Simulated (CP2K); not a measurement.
System: TePb₂S, space group R-3m, 4 atoms in the primitive cell.

```cif
data_structure
_symmetry_space_group_name_H-M 'P 1'
_symmetry_Int_Tables_number 1
_cell_length_a 7.6999
_cell_length_b 7.6999
_cell_length_c 7.6999
_cell_angle_alpha 33.545
_cell_angle_beta 33.545
_cell_angle_gamma 33.545
_cell_volume 124.17
loop_
_atom_site_label
_atom_site_type_symbol
_atom_site_fract_x
_atom_site_fract_y
_atom_site_fract_z
_atom_site_occupancy
Pb1 Pb 0.25829 0.25829 0.25829 1
Pb2 Pb 0.74171 0.74171 0.74171 1
Te1 Te 0.50000 0.50000 0.50000 1
S1 S 0.00000 0.00000 0.00000 1
```

Level of theory: LDA, GTH_POTENTIALS Pb GTH-PADE-q4, Te GTH-PADE-q6, S GTH-PADE-q6; TZVP-MOLOPT-PBE-GTH basis, no spin polarisation, no spin-orbit coupling, 7×7×7 k mesh, Fermi-Dirac smearing of 0.1 eV; code CP2K 2026.2.

Predict the main features of the band structure and density of states. The path is Γ–L–B1|B–Z–Γ–X|Q–F–P1–Z|L–P.

The material is gapped. The gap along this path is 0.53 eV, from the valence-band top at Γ to the conduction-band bottom at F; the smallest direct gap, at F, is only slightly larger at 0.55 eV. At F the top valence band lies only 0.02 eV lower. The top valence level at Γ is a single band, not degenerate (spin aside). The top valence band spans 1.7 eV and the lowest conduction band 2.5 eV. The direct gaps are 1.61 eV at P1, 3.01 eV at Z and 0.64 eV at Γ.

The basis of atomic orbitals isn't converged, which shifts gaps and empty levels. Spin-orbit coupling is left out, which matters for Pb and Te and can close so small a gap. The cell is at −4 GPa in this functional. The cell comes from a database of computed structures, and whether it is the stable form of this composition wasn't checked. In reduced coordinates of the cell that was run, L is (0.5, 0, 0), B1 is (0.5, 0.187, −0.187), B is (0.813, 0.5, 0.187), Z is (0.5, 0.5, 0.5), X is (0.344, 0, −0.344), Q is (0.656, 0.344, 0), F is (0.5, 0.5, 0), P1 is (0.656, 0.656, 0.187) and P is (0.813, 0.344, 0.344).

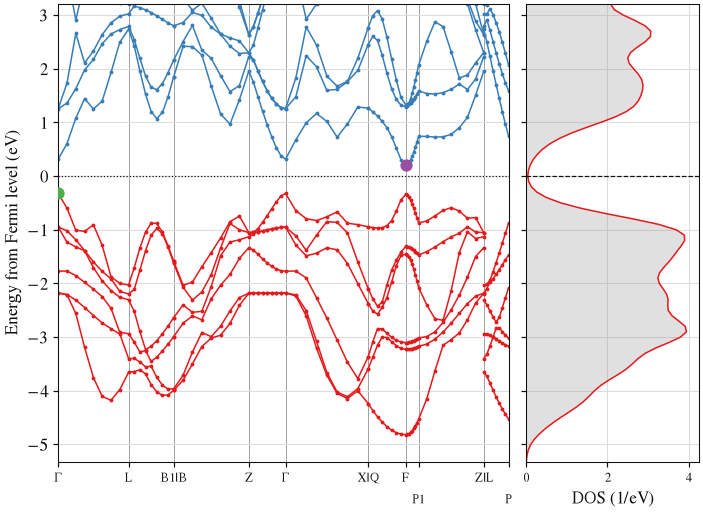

Band structure and density of states. Energies are counted from the Fermi level. The DOS curve is built from the levels of the k mesh with Gaussians 0.55 eV wide, which also blur the band edges; ripples of that width can come from the mesh.

Cost: the LDA band structure behind this (4 atoms in its input) took 26 s of wall time on 3 MPI ranks of Arm Neoverse V1. The command was `OMP_NUM_THREADS=1 mpirun -n 3 cp2k.psmp -i tepb2s_bands.inp -o tepb2s_bands.out`. The host was shared, so the time is rough.
